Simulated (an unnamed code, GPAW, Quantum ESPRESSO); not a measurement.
# Monolayer T-SnO2: surface electronic structure, part 3 of 6

Wanted: the bands by layer, the work function or ionisation potential, and valence spectra of monolayer T-SnO2. Spin–orbit coupling is left out of the bands unless a step names it.

unnamed code, Quantum ESPRESSO 7.5 and GPAW 26.7.0; DFT, LDA, plane-wave PAW, default files, scalar-relativistic (the session's first sound run).

So far, gap on the k-mesh (eV): step 2 (the crystal that the slab is cut from) 1.77.

## (5) Quantum ESPRESSO: self-consistent run

This step: DFT, LDA, plane waves, ultrasoft GBRV pseudopotentials, scalar-relativistic (Quantum ESPRESSO 7.5).

The main run's cell is run in Quantum ESPRESSO, with other potentials, to see which digits hang on the program.

Contents of scf.in:

```
&control
  calculation = 'scf'
  prefix = 'pes'
  outdir = './tmp'
  pseudo_dir = './pp'
  tprnfor = .true.
/
&system
  ibrav = 0
  nat = 3
  ntyp = 2
  ecutwfc = 40.0
  ecutrho = 200.0
  occupations = 'smearing'
  nbnd = 21
  smearing = 'fd'
  degauss = 0.00147
/
&electrons
  conv_thr = 1.8e-08
  mixing_beta = 0.3
  electron_maxstep = 120
  mixing_mode = 'local-TF'
/
ATOMIC_SPECIES
O 15.9990 o_lda_v1.2.uspp.F.UPF
Sn 118.7100 sn_lda_v1.4.uspp.F.UPF
CELL_PARAMETERS angstrom
 3.158796978 0.000000000 0.000000000
 -1.579398489 2.735598429 -0.000000000
 0.000000000 -0.000000000 17.030746675
ATOMIC_POSITIONS crystal
O 0.000000000 0.000000000 0.558413074
Sn 0.333333333 0.666666667 0.500000000
O 0.666666667 0.333333333 0.441586926
K_POINTS automatic
12 12 1 0 0 0
```

Launch:

```sh
> OMP_NUM_THREADS=1 mpirun -n 4 pw.x -nk 4 -in scf.in > scf.out
```

The log of the run:

```text
Program PWSCF v.7.5 starts

     This program is part of the open-source Quantum ESPRESSO suite
     for quantum simulation of materials; please cite
         "P. Giannozzi et al., J. Phys.:Condens. Matter 21 395502 (2009);
         "P. Giannozzi et al., J. Phys.:Condens. Matter 29 465901 (2017);
         "P. Giannozzi et al., J. Chem. Phys. 152 154105 (2020);
          URL
     in publications or presentations arising from this work. More details at

     Parallel version (MPI & OpenMP), running on       4 processor cores
     Number of MPI processes:                 4
     Threads/MPI process:                     1

     MPI processes distributed on     1 nodes
     324635 MiB available memory on the printing compute node when the environment starts

     Current dimensions of program PWSCF are:
     Max number of different atomic species (ntypx) = 10
     Max number of k-points (npk) =  40000
     Max angular momentum in pseudopotentials (lmaxx) =  4
     Message from routine setup:
     using ibrav=0 with symmetry is DISCOURAGED, use correct ibrav instead

     K-points division:     npool     =       4
     Subspace diagonalization in iterative solution of the eigenvalue problem:
     a serial algorithm will be used

     G-vector sticks info
     --------------------
     sticks:   dense  smooth     PW     G-vecs:    dense   smooth      PW
     Sum         499     385    121                47551    33669    5831

     Using Slab Decomposition

     bravais-lattice index     =            0
     lattice parameter (alat)  =       5.9693  a.u.
     unit-cell volume          =     993.1260 (a.u.)^3
     number of atoms/cell      =            3
     number of atomic types    =            2
     number of electrons       =        26.00
     number of Kohn-Sham states=           21
     kinetic-energy cutoff     =      40.0000  Ry
     charge density cutoff     =     200.0000  Ry
     scf convergence threshold =      1.8E-08
     mixing beta               =       0.3000
     number of iterations used =            8  local-TF  mixing
     Exchange-correlation=  SLA  PZ   NOGX NOGC
                           (   1   1   0   0   0   0   0)

     celldm(1)=   5.969261  celldm(2)=   0.000000  celldm(3)=   0.000000
     celldm(4)=   0.000000  celldm(5)=   0.000000  celldm(6)=   0.000000

     crystal axes: (cart. coord. in units of alat)
               a(1) = (   1.000000   0.000000   0.000000 )
               a(2) = (  -0.500000   0.866025  -0.000000 )
               a(3) = (   0.000000  -0.000000   5.391529 )

     reciprocal axes: (cart. coord. in units 2 pi/alat)
               b(1) = (  1.000000  0.577350  0.000000 )
               b(2) = ( -0.000000  1.154701  0.000000 )
               b(3) = ( -0.000000  0.000000  0.185476 )

     PseudoPot. # 1 for O  read from file:
     ./pp/o_lda_v1.2.uspp.F.UPF
     Pseudo is Ultrasoft + core correction, Zval =  6.0
     Generated by new atomic code, or converted to UPF format
     Using radial grid of  737 points,  5 beta functions with:
                l(1) =   0
                l(2) =   0
                l(3) =   1
                l(4) =   1
                l(5) =   2
     Q(r) pseudized with  8 coefficients,  rinner =    0.900   0.900   0.900
                                                       0.900   0.900

     PseudoPot. # 2 for Sn read from file:
     ./pp/sn_lda_v1.4.uspp.F.UPF
     Pseudo is Ultrasoft + core correction, Zval = 14.0
     Generated by new atomic code, or converted to UPF format
     Using radial grid of  891 points,  6 beta functions with:
                l(1) =   0
                l(2) =   0
                l(3) =   1
                l(4) =   1
                l(5) =   2
                l(6) =   2
     Q(r) pseudized with  8 coefficients,  rinner =    1.350   1.350   1.350
                                                       1.350   1.350

     atomic species   valence    mass     pseudopotential
     O                 6.00    15.99900     O ( 1.00)
     Sn               14.00   118.71000     Sn( 1.00)

     12 Sym. Ops., with inversion, found ( 6 have fractional translation)

   Cartesian axes

     site n.     atom                  positions (alat units)
         1        O      tau(   1) = (   0.0000000   0.0000000   3.0107005  )
         2        Sn     tau(   2) = (  -0.0000000   0.5773503   2.6957647  )
         3        O      tau(   3) = (   0.5000000   0.2886751   2.3808289  )

     number of k points=    19  Fermi-Dirac smearing, width (Ry)=  0.0015
                       cart. coord. in units 2pi/alat
        k(    1) = (   0.0000000   0.0000000   0.0000000), wk =   0.0138889
        k(    2) = (   0.0000000   0.0962250   0.0000000), wk =   0.0833333
        k(    3) = (   0.0000000   0.1924501   0.0000000), wk =   0.0833333
        k(    4) = (   0.0000000   0.2886751   0.0000000), wk =   0.0833333
        k(    5) = (   0.0000000   0.3849002   0.0000000), wk =   0.0833333
        k(    6) = (   0.0000000   0.4811252   0.0000000), wk =   0.0833333
        k(    7) = (   0.0000000  -0.5773503   0.0000000), wk =   0.0416667
        k(    8) = (   0.0833333   0.1443376   0.0000000), wk =   0.0833333
        k(    9) = (   0.0833333   0.2405626   0.0000000), wk =   0.1666667
        k(   10) = (   0.0833333   0.3367877   0.0000000), wk =   0.1666667
        k(   11) = (   0.0833333   0.4330127   0.0000000), wk =   0.1666667
        k(   12) = (   0.0833333   0.5292377   0.0000000), wk =   0.1666667
        k(   13) = (   0.1666667   0.2886751   0.0000000), wk =   0.0833333
        k(   14) = (   0.1666667   0.3849002   0.0000000), wk =   0.1666667
        k(   15) = (   0.1666667   0.4811252   0.0000000), wk =   0.1666667
        k(   16) = (   0.1666667   0.5773503   0.0000000), wk =   0.0833333
        k(   17) = (   0.2500000   0.4330127   0.0000000), wk =   0.0833333
        k(   18) = (   0.2500000   0.5292377   0.0000000), wk =   0.1666667
        k(   19) = (   0.3333333   0.5773503   0.0000000), wk =   0.0277778

     Dense  grid:    47551 G-vectors     FFT dimensions: (  27,  27, 150)

     Smooth grid:    33669 G-vectors     FFT dimensions: (  27,  27, 135)

     Initial potential from superposition of free atoms

     starting charge      25.0000, renormalised to      26.0000

     negative rho (up, down):  2.306E-04 0.000E+00
     Starting wfcs are   17 randomized atomic wfcs +    4 random wfcs

[...]
Davidson diagonalization with overlap
     ethr =  2.52E-06,  avg # of iterations =  9.5

     negative rho (up, down):  4.115E-03 0.000E+00

     total energy              =    -223.50047140 Ry
     estimated scf accuracy    <       0.00056440 Ry

     iteration # 11     ecut=    40.00 Ry     beta= 0.30
     Davidson diagonalization with overlap
     ethr =  2.17E-06,  avg # of iterations =  3.7

     negative rho (up, down):  6.397E-04 0.000E+00

     total energy              =    -223.50037727 Ry
     estimated scf accuracy    <       0.00024959 Ry

     iteration # 12     ecut=    40.00 Ry     beta= 0.30
     Davidson diagonalization with overlap
     ethr =  9.60E-07,  avg # of iterations =  9.9

     negative rho (up, down):  3.804E-04 0.000E+00

     total energy              =    -223.50042848 Ry
     estimated scf accuracy    <       0.00002350 Ry

     iteration # 13     ecut=    40.00 Ry     beta= 0.30
     Davidson diagonalization with overlap
     ethr =  9.04E-08,  avg # of iterations =  3.1

     negative rho (up, down):  3.175E-04 0.000E+00

     total energy              =    -223.50042675 Ry
     estimated scf accuracy    <       0.00000684 Ry

     iteration # 14     ecut=    40.00 Ry     beta= 0.30
     Davidson diagonalization with overlap
     ethr =  2.63E-08,  avg # of iterations =  2.5

     negative rho (up, down):  2.590E-04 0.000E+00

     total energy              =    -223.50042759 Ry
     estimated scf accuracy    <       0.00000335 Ry

     iteration # 15     ecut=    40.00 Ry     beta= 0.30
     Davidson diagonalization with overlap
     ethr =  1.29E-08,  avg # of iterations =  2.0

     negative rho (up, down):  2.543E-04 0.000E+00

     total energy              =    -223.50042817 Ry
     estimated scf accuracy    <       0.00000004 Ry

     iteration # 16     ecut=    40.00 Ry     beta= 0.30
     Davidson diagonalization with overlap
     ethr =  1.68E-10,  avg # of iterations =  3.4

     negative rho (up, down):  2.507E-04 0.000E+00

     End of self-consistent calculation

          k = 0.0000 0.0000 0.0000 (  4157 PWs)   bands (ev):

   -24.2987 -24.0069 -24.0069 -23.7276 -23.7276 -22.3213 -20.4162  -7.9876
    -5.7393  -5.7393  -5.1954  -5.1889  -5.1889  -1.5684   1.4331   3.7335
     3.9633   4.7081   5.8219   7.1686   7.2970

          k = 0.0000 0.0962 0.0000 (  4183 PWs)   bands (ev):

   -24.2595 -24.0725 -23.9875 -23.7506 -23.7291 -22.2757 -20.2817  -8.1353
    -6.1240  -5.9330  -5.5075  -5.1060  -4.9167  -1.1985   1.6943   3.8549
     4.1070   4.7934   5.9557   6.6580   7.5329

          k = 0.0000 0.1925 0.0000 (  4219 PWs)   bands (ev):

   -24.3067 -24.1023 -23.9379 -23.7895 -23.7291 -22.1288 -19.9438  -8.6278
    -6.8729  -6.3383  -5.7401  -4.9943  -4.7884  -0.3644   2.2937   4.1858
     4.5403   4.9824   6.0721   6.3617   7.8687

          k = 0.0000 0.2887 0.0000 (  4224 PWs)   bands (ev):

   -24.5415 -23.9740 -23.8856 -23.8141 -23.7121 -21.8706 -19.5369  -9.4062
    -7.6176  -6.7946  -5.8555  -4.9202  -4.7057   0.5079   2.7877   4.5930
     5.2099   5.3543   6.1799   7.0275   8.3259

          k = 0.0000 0.3849 0.0000 (  4210 PWs)   bands (ev):

   -24.7580 -23.9158 -23.8614 -23.7725 -23.6650 -21.5305 -19.1896 -10.1965
    -8.2816  -7.2012  -5.8403  -4.8777  -4.6551   1.0861   2.9472   5.1953
     5.9962   6.2748   6.7900   7.9075   8.1344

          k = 0.0000 0.4811 0.0000 (  4232 PWs)   bands (ev):

   -24.9032 -23.9236 -23.8584 -23.7016 -23.6146 -21.2114 -18.9855 -10.7537
    -8.7618  -7.4795  -5.7774  -4.8563  -4.6381   1.2680   3.0677   5.8990
     6.8383   7.3718   7.6497   7.9658   8.9379

          k = 0.0000-0.5774 0.0000 (  4240 PWs)   bands (ev):

   -24.9539 -23.9296 -23.8591 -23.6748 -23.5940 -21.0745 -18.9265 -10.9504
    -8.9398  -7.5782  -5.7455  -4.8498  -4.6370   1.2845   3.1292   6.2198
     7.1930   7.9766   8.4827   8.7680   8.8348

          k = 0.0833 0.1443 0.0000 (  4198 PWs)   bands (ev):

   -24.1994 -24.1979 -23.9415 -23.7788 -23.7311 -22.1763 -20.0477  -8.4552
    -6.5941  -6.3981  -5.4707  -5.1499  -4.8081  -0.6038   2.1375   4.0811
     4.3965   4.9267   6.1785   6.2231   7.7673

          k = 0.0833 0.2406 0.0000 (  4224 PWs)   bands (ev):

[...]
4.9712   5.1147   6.0432   6.7551   7.9471

          k = 0.0833 0.3368 0.0000 (  4239 PWs)   bands (ev):

[...]
5.6589   5.8560   6.5126   7.5102   8.0212

          k = 0.0833 0.4330 0.0000 (  4244 PWs)   bands (ev):

[...]
6.5192   6.8988   7.2747   7.7792   8.4729

          k = 0.0833 0.5292 0.0000 (  4257 PWs)   bands (ev):

[...]
7.1616   7.8140   8.0007   8.4405   8.7692

          k = 0.1667 0.2887 0.0000 (  4226 PWs)   bands (ev):

[...]
5.5438   5.6924   6.4174   7.3552   7.8824

          k = 0.1667 0.3849 0.0000 (  4237 PWs)   bands (ev):

[...]
6.3335   6.6370   7.1058   7.4994   8.2917

          k = 0.1667 0.4811 0.0000 (  4268 PWs)   bands (ev):

[...]
7.1238   7.4408   7.6240   8.1096   8.7138

          k = 0.1667 0.5774 0.0000 (  4274 PWs)   bands (ev):

   -24.8241 -24.1076 -23.8810 -23.6856 -23.6772 -20.5841 -19.1014 -11.0343
    -8.6526  -7.9921  -6.3510  -4.8825  -4.5523   1.7923   4.1127   6.1496
     7.2377   7.6553   8.3248   8.6877   9.2401

          k = 0.2500 0.4330 0.0000 (  4268 PWs)   bands (ev):

   -24.6950 -24.2351 -23.8328 -23.7821 -23.6494 -20.6672 -19.1637 -10.8189
    -8.5672  -7.7624  -6.5373  -4.9787  -4.5052   1.8893   4.7679   5.0838
     7.1592   7.2212   7.5037   7.9916   8.7022

          k = 0.2500 0.5292 0.0000 (  4277 PWs)   bands (ev):

   -24.6855 -24.3170 -23.8279 -23.7437 -23.6835 -20.2164 -19.2993 -11.0890
    -8.4418  -8.0923  -6.8925  -4.8214  -4.5489   2.0953   4.9952   5.8469
     6.8800   7.8092   8.1419   9.0534   9.2227

          k = 0.3333 0.5774 0.0000 (  4302 PWs)   bands (ev):

   -24.5211 -24.5211 -23.7738 -23.7738 -23.7084 -19.6920 -19.6920 -11.1775
    -8.2163  -8.2163  -7.2665  -4.6596  -4.6596   2.2403   5.5847   6.1751
     6.1751   8.3041   8.5075   8.5075  10.3740

     the Fermi energy is    -2.8240 ev

!    total energy              =    -223.50042820 Ry
     estimated scf accuracy    <          8.2E-09 Ry
     smearing contrib. (-TS)   =       0.00000000 Ry
     internal energy E=F+TS    =    -223.50042820 Ry

     The total energy is F=E-TS. E is the sum of the following terms:
     one-electron contribution =   -1077.24572622 Ry
     hartree contribution      =     546.27871315 Ry
     xc contribution           =     -57.01242837 Ry
     ewald contribution        =     364.47901324 Ry

     convergence has been achieved in  16 iterations

     negative rho (up, down):  2.507E-04 0.000E+00

     Forces acting on atoms (cartesian axes, Ry/au):

     atom    1 type  1   force =     0.00000000   -0.00000000    0.00309652
     atom    2 type  2   force =     0.00000000    0.00000000    0.00000000
     atom    3 type  1   force =     0.00000000    0.00000000   -0.00309652

     Total force =     0.004379     Total SCF correction =     0.000068

     XML data file, charge density, pseudopotentials, collected wavefunctions

     Called by init_run:

     Called by electrons:

     Called by c_bands:

     Called by *egterg:

     Called by h_psi:

     General routines

     Parallel routines

=------------------------------------------------------------------------------=
   JOB DONE.
=------------------------------------------------------------------------------=
```

This step gave:

| Property | Result |
| --- | --- |
| free energy | -3040.8782 eV |
| Fermi energy | -2.824 eV |
| gap on the k-mesh | 2.937 eV |

## (6) Quantum ESPRESSO: planar potential

pp.x writes the bare plus Hartree potential and average.x takes its planar mean, whose flat part in the vacuum is the vacuum level.

Contents of pp.in:

```
&inputpp
  prefix = 'pes'
  outdir = './tmp'
  filplot = 'v.dat'
  plot_num = 11
/
```

Contents of average.in:

```
1
v.dat
1.0
400
3
3.779
```

Launch:

```sh
> OMP_NUM_THREADS=1 pp.x -in pp.in > pp.out
> OMP_NUM_THREADS=1 average.x < average.in > average.out
```

The log of the run:

```text
[banner, memory and clock lines left out]
Program POST-PROC v.7.5 starts

          URL

     ./tmp/pes.save/

     IMPORTANT: XC functional enforced from input :
     Exchange-correlation= PZ
                           (   1   1   0   0   0   0   0)
     Any further DFT definition will be discarded
     Please, verify this is what you really want

     G-vector sticks info

     negative rho (up, down):  2.507E-04 0.000E+00

     Calling punch_plot, plot_num =  11
     Writing data to file  v.dat
     Message from routine chdens:
     namelist plot not found or invalid, exiting
```

Numbers from this step:

```
ionisation potential, upper face                                    : 8.700 eV
upper vacuum level less the lowest empty level (Kohn–Sham affinity) : 5.763 eV
ionisation potential, lower face                                    : 8.700 eV
```

From the valence-band maximum. The planar mean, electrostatic potential by z:

| z (Å) | planar mean, electrostatic potential (eV) |
| --- | --- |
| 0 | 8.70 |
| 2 | 8.70 |
| 4 | 8.70 |
| 6 | 8.59 |
| 8 | -11.1 |
| 10 | 3.88 |
| 12 | 8.70 |
| 14 | 8.70 |
| 16 | 8.70 |

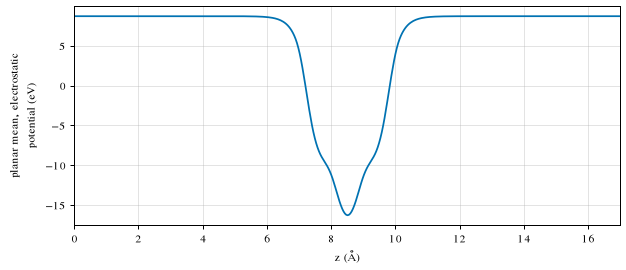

Planar mean, electrostatic potential against z.

[end of part 3 of 6]

[Logs are printed without paths, hosts, clocks, repeated set-up lines and the standing remarks that a program may print on its own settings, such as how far it seeks lower states.]

[Hosts, paths, dates, database ids (printed as entryN), source tags and the programs' standing remarks are cut or masked in the printed files.]

[Maps of the electrostatic potential energy from the unnamed code leave out the sawtooth potential of an applied field or a dipole correction, so their vacuum need not be flat; work functions include it.]
